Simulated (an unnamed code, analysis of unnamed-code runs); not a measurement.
# V_Na-I_F in NaF (Fm-3m), charge −2, part 2 of 2

How does the lattice of NaF (Fm-3m) respond to V_Na-I_F at charge −2, and which states lie at the filling edge? The model is a cell of 54 host atoms with 1 site emptied and 1 I put on a site of the host.

unnamed code; plane-wave PAW DFT, PBEsol; relaxation and single points of a defect supercell at fixed charge in a uniform background.

So far: The structure; Geometry, PBEsol.

### Step 3. Single point on the relaxed structure

Level of this step: plane-wave PAW DFT, PBEsol; single point of a charged defect supercell on the structure relaxed with PBEsol; PAW set soft_1 (unnamed code).

This run also reports how far each state near the gap is spread, and the spin density at the nuclei.

Input file qm2_M1.point/input.yaml:

```yaml
crystal:
  checkpoint: "../qm2_M1.relax_smeared.run"
  host: checkpoint
total_charge: -2
basis:
  ecutwfc: 420
  xc_grid: 2
hamiltonian:
  xc: pbesol
  pseudopotentials: { kind: paw, paw: { folder: soft_1 }, xc_functional: pbe }
kpoints:
  mp_grid: { grid: [1, 1, 1] }
magnetization:
  spin_polarized: true
  initial_magnetization: 1
  spin_locking: { lock_magnetization: hard }
scf:
  occupations: { method: fermi_dirac, width: 0.01 }
  max_iter: 100
output:
  forces: true
  eigenvalues: true
  charged_corrections:
    epsilon: 1.89
    static_epsilon: 5.29
    defect_position: [0.583333, 0.583333, 0.416667]
  eigenstates: { localisation: true }
  populations: true
  efg: {}
checkpoint:
  read: "../qm2_M1.relax_smeared.run"
  write: "../qm2_M1.point.run"
  compress: false
  write_wavefunctions: false
  write_every: 100000
```

Started as:

```
$ dft run input.yaml --threads 4 --pin off --max-ram 7536MiB --backend cpu --events-out ev --progress --plain --runs-dir out
```

Numbers of over 12 decimals in the logs are rounded to 6 here.

Output:

```text
[...]
crystal.checkpoint: the structure is that of <dir>, a `relax` run, at its step 8: its result, under pbesol at a charge of -2 e; 53 atoms read, 0 with a starting moment; crystal.structure_sha256 for this input is
I: output.efg is read without spin–orbit coupling, which moves field gradients at and beside such atoms by some per cent and up to a factor of two; PAW files take it under magnetization.noncollinear and magnetization.spin_orbit
[...]
Crystal: 53 atoms, lattice volume = 669.009 Å³
Basis set: ecut = 420 eV, 13107 PW (Γ), exchange–correlation on 144×144×144 points (8 copies of the dense FFT grid, shifted against one another)
Bands: 271, of which v1, the nominal top of the filled ones, is band 218 counted from 1 (217 counted from 0)
Symmetry: 1 space group operations
[...]
k-points: 1
[...]
Starting moments: Σ|m| = 1 μB on 53 of 53 sites; this step starts from the density that it was given
[...]
SCF iter   1: F=—  HF=-66670.072253 eV  |F-HF|=—  |Δ(HF+E_count)|=         —  Δρ=1.40e-6 (↑1.37e-6 ↓1.40e-6)  dr2=3.42e-8  dr2_m=2.34e-11  M=1.000 μB ∫|m|=1.043 μB  β_m=0.30  ethr=2.50e-11  ⟨swp⟩=5.0  Hψ=1366  notcnv=0
[...]
SCF iter   2: F=-66670.072253 eV  HF=-66670.072253 eV  |F-HF|=1.11e-8  |Δ(HF+E_count)|=   7.26e-9  Δρ=1.04e-6 (↑1.01e-6 ↓1.04e-6)  dr2=1.99e-8  dr2_m=1.41e-11  M=1.000 μB ∫|m|=1.043 μB  ethr=7.87e-12  ⟨swp⟩=2.0  Hψ=985  notcnv=0
SCF 1 converged in 2 iterations: F = -66670.072253 eV  dr2 = 1.99e-8
[...]
SCF converged after 2 iterations
Magnetization: 1.0000 μB (218.0000 up, 217.0000 down)
Absolute magnetization: 1.0491 μB (∫|ρ↑−ρ↓|, with the PAW one-centre terms)
[...]
Per-site moments (μB) at R_I (Å): [(0.00449859, 0.909960), (0.00148618, 0.948284), (0.00596398, 0.937340), [... 50 left out ...]
Free energy (F): -66670.072253 eV
[...]
Internal energy: -66670.072253 eV  (E = F + TS)
E sigma→0 (E₀):  -66670.072253 eV
Fermi energy:    7.395783 (↑ 8.618170, ↓ 5.418658) eV
[...]
--- Forces (eV/Å), atoms counted from 1 ---
  atom   1  Na     0.00000450     0.00010021    -0.00039048
  atom   2  F      0.00001812    -0.00012954    -0.00034110
  [... 25 atoms left out ...]
  atom  28  I      0.00061139    -0.00005620     0.00331176
  atom  29  Na    -0.00002065    -0.00005458    -0.00421525
  [... 2 atoms left out ...]
  atom  32  F      0.00009122     0.00305262    -0.00068122
  atom  33  Na    -0.00002306    -0.00226370     0.00099343
  atom  34  F     -0.00319273     0.00023300    -0.00127468
  atom  35  Na     0.00217076     0.00036004     0.00115531
  [... 8 atoms left out ...]
  atom  44  F      0.00292329    -0.00002011    -0.00072102
  atom  45  Na    -0.00227063     0.00019749     0.00102232
  atom  46  F      0.00019089    -0.00320414    -0.00122392
  atom  47  Na    -0.00001882     0.00208470     0.00144318
  [... 6 atoms left out ...]
  max |Σ_I F_I| component: 7.65e-5 eV/Å
--- PAW observables at the nuclei: V_zz in 10²¹ V/m², potentials from the cell's mean, atoms counted from 1 ---
  [... 54 lines on atoms farther from the defect left out ...]
  atom  28  I  V_zz =   +10.173311   η = 0.0001   by run symmetry: allowed
            electrostatic potential = -8885.802770 V   contact ρ = 1713241.461014 e/Å³   contact ρ_s (e/Å³): all electrons +4.780283, valence +4.768996
  atom  29  Na V_zz =    +0.788000   η = 0.0012   by run symmetry: allowed
[...]
atom  32  F  V_zz =    -2.913756   η = 0.0257   by run symmetry: allowed
[...]
atom  33  Na V_zz =    -0.857910   η = 0.8212   by run symmetry: allowed
[...]
atom  34  F  V_zz =    -2.913467   η = 0.0262   by run symmetry: allowed
[...]
atom  35  Na V_zz =    -0.858622   η = 0.8171   by run symmetry: allowed
[...]
atom  44  F  V_zz =    -2.913955   η = 0.0260   by run symmetry: allowed
[...]
atom  45  Na V_zz =    -0.858158   η = 0.8202   by run symmetry: allowed
[...]
atom  46  F  V_zz =    -2.913587   η = 0.0264   by run symmetry: allowed
[...]
atom  47  Na V_zz =    -0.858932   η = 0.8174   by run symmetry: allowed
[...]
--- Charged-cell corrections in eV (Makov–Payne, q = -2.000 e, ε = 1.890 of the electrons, 5.290 with the ions) ---
[...]
E_corr1          = +5.032097  (monopole, q²α_M/2εL)
  F Makov-Payne    = n/a  (the rows are of the electrons' constant alone; dft place-levels tells what screens the charge)
[...]
--- Band table (eV) ---
[...]
--- Löwdin populations: 53 sites ---
  site symbol       q [e]    m [muB]
     0     Na      8.2491     0.0318
     1      F      7.7491     0.0056
  [... 25 atoms left out ...]
    27      I     17.4373     0.0172
    28     Na      8.2915     0.0407
  [... 2 atoms left out ...]
    31      F      7.7611     0.0047
    32     Na      8.2818     0.0242
    33      F      7.7611     0.0047
    34     Na      8.2818     0.0242
  [... 8 atoms left out ...]
    43      F      7.7611     0.0047
    44     Na      8.2818     0.0242
    45      F      7.7611     0.0047
    46     Na      8.2818     0.0242
  [... 6 atoms left out ...]
  spilling = 0.003000 (of n_electrons = 435.000000)
```

Run time: 9.9 s. Hardware: 4 threads of Arm Neoverse V2, shared host; peak memory 1.3 GiB.

From eigenstates.tsv, first k-point; energies on the run's zero. The participation number counts the atoms that a state is spread over, of 53; bands count from 0.

```tsv
spin	band	energy (eV)	occupation	participation	largest share on	share
down	211	1.300	1.00	8.1	F46	0.16
down	212	1.300	1.00	8.1	F34	0.16
down	213	1.346	1.00	6.7	F34	0.19
down	214	3.238	1.00	2.4	I28	0.64
down	215	3.375	1.00	2.8	I28	0.59
down	216	3.375	1.00	2.8	I28	0.59
down	217	7.455	0.00	52.1	Na29	0.03
down	218	10.020	0.00	35.3	F10	0.06
down	219	10.020	0.00	35.3	F12	0.06
down	220	10.037	0.00	30.7	F16	0.06
down	221	10.260	0.00	29.1	F8	0.05
up	212	1.295	1.00	8.1	F34	0.16
up	213	1.342	1.00	6.7	F34	0.19
up	214	3.225	1.00	2.4	I28	0.64
up	215	3.368	1.00	2.8	I28	0.59
up	216	3.368	1.00	2.8	I28	0.59
up	217	7.336	1.00	52.1	Na29	0.03
up	218	9.907	0.00	35.3	F10	0.06
up	219	9.907	0.00	35.3	F12	0.06
up	220	9.939	0.00	30.9	F16	0.06
up	221	10.145	0.00	29.2	F8	0.05
up	222	10.260	0.00	17.7	Na29	0.18
```

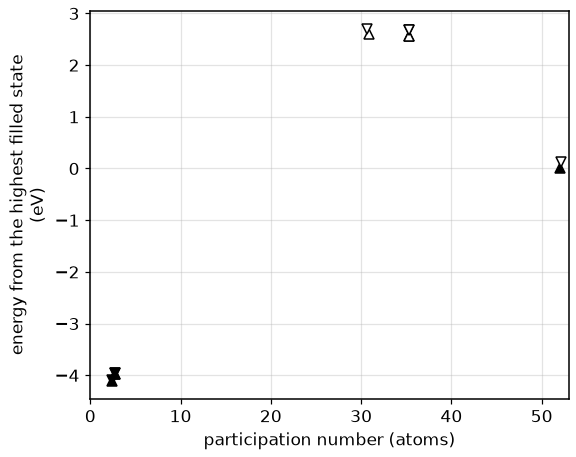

States next to the filling edge at the first k-point: energy against spread. Filled marks are occupied, open marks empty; triangles up and down are the spins.

Under PBEsol at the zone centre alone, the highest filled state is spin up, spread over 52 of 53 atoms, and the lowest empty one, 0.12 eV above it, is spin down, spread over 52 of 53 atoms.

Löwdin populations of the atoms near the centre, and their excess over far atoms of the same element, which can also hold differences between inequivalent host sites (the log counts sites from 0):

```tsv
atom	distance from the centre (Å)	electrons	excess
I28	0.20	17.437	-
Na35	2.85	8.282	0.031
Na47	2.85	8.282	0.031
Na33	2.85	8.282	0.031
Na45	2.85	8.282	0.031
F34	2.91	7.761	0.010
F46	2.91	7.761	0.010
F32	2.92	7.761	0.010
```

The atoms' spheres hold 0.17 of the 1 μB, none over 0.01 μB.

Contact couplings A = (2/3) μ0 ge μB gN μN ρs / (2S h), for each element's most abundant magnetic isotope:

```tsv
atom	isotope	distance from the centre (Å)	contact spin density (e/Å³)	A (MHz)
I28	127I	0.20	4.78	637.9
F6	19F	5.73	0.730	455.2
F24	19F	4.13	0.654	407.5
F12	19F	4.13	0.654	407.5
F22	19F	4.14	0.654	407.5
F10	19F	4.13	0.654	407.5
F42	19F	4.88	0.628	391.4
F38	19F	4.89	0.628	391.4
F18	19F	4.88	0.628	391.4
F14	19F	4.88	0.628	391.4
```

From the caveats of place-levels on the PBEsol run of this state at the zone centre alone, each cut to its opening words:

- charge −2 (1 μB): it parts from the run at its places by a charge that spreads by about 2 Å along one vector (1.4 Å or more is wide), by its potential at epsilon 1.89, taken for [...]
- charge −2 (1 μB): its only k-point is the zone centre, where a defect's energies can be off by tenths of an eV or more
- charge −2 (1 μB): a band-filling correction moves a carrier to the host's band edge, which changes its energy by -0.937 eV
- charge −2 (1 μB): its alignment with the host at atomic sites is doubtful: the cell is too small to show whether the defect's potential has decayed: take a larger one
- charge −2 (1 μB): the far atoms show a dipole or second moment of the defect's charge, for which the correction takes or leaves out 1.896 eV: further moments aren't read, and [...]
- charge −2 (1 μB): flagged: stability check not made

### Step 4. Results

```json
{
 "charge": "−2",
 "total moment": "1.00 μB, locked in the input",
 "energy gained in the first finished relaxation of this state as set up": "4.90 eV, from the randomly displaced start",
 "largest displacement from the ideal sites": "0.95 Å",
 "atoms nearest to the centre": "I 0.20, Na 2.85, Na 2.85, Na 2.85, Na 2.85, F 2.91, F 2.91, F 2.92, F 2.92 Å",
 "highest filled state at the first k-point": "spin up, spread over 52 of 53 atoms",
 "lowest empty state at the first k-point": "0.12 eV above it, spin down, spread over 52 of 53 atoms"
}
```

At charge −2 the cell relaxes by 4.90 eV from its start (a figure that depends in part on that start) in its first finished relaxation; after the last one (PBEsol) atoms stand up to 0.95 Å from the ideal sites; at the first k-point the highest filled state is spread over 52 of 53 atoms and the lowest empty one lies 0.12 eV above it. place-levels (PBEsol) holds charge −2 at 1 μB, and puts (−1/−2) at 6.27 eV (with band filling) above the valence top, with a gap of 6.20 eV. The energy fell by 4.903 eV from the randomly displaced start; against the sites as typed, I28 ends farthest off, by 0.95 Å, once the mean shift is taken out. Against a neutral run at the same places, place-levels reads the difference in charge as wide (2.02 Å where it is widest against the cell, wide from 1.39 Å); the carrier so read can be that of either run. Under PBEsol at the zone centre alone, the place-levels run that reads this state adds a band-filling term of -0.94 eV, which it does where it finds carriers beyond a band edge of the host. Under PBEsol the spin or a carrier reads as spread out; as far as it is, those hyperfine couplings shrink as the cell grows and aren't those of a centre alone. Limits: sampling at the zone centre alone can move energies of charged and open-shell states by tenths of an eV or more in cells of this size; PBEsol makes the gap too small and tends to spread out bound carriers; spin–orbit coupling, which can matter with heavy atoms, is left out.

[Logs are printed without paths, hosts, clocks, repeated set-up lines and the standing remarks that a program may print on its own settings, such as how far it seeks lower states.]

[Hosts, paths, dates, database ids (printed as entryN), source tags and the programs' standing remarks are cut or masked in the printed files.]

[A defect's name tells the site on which it was built; relaxed atoms can leave that site.]

[For some hosts the program warned that the k-mesh of the response run may be too coarse for force constants and the static dielectric constant; such warnings are not shown here.]
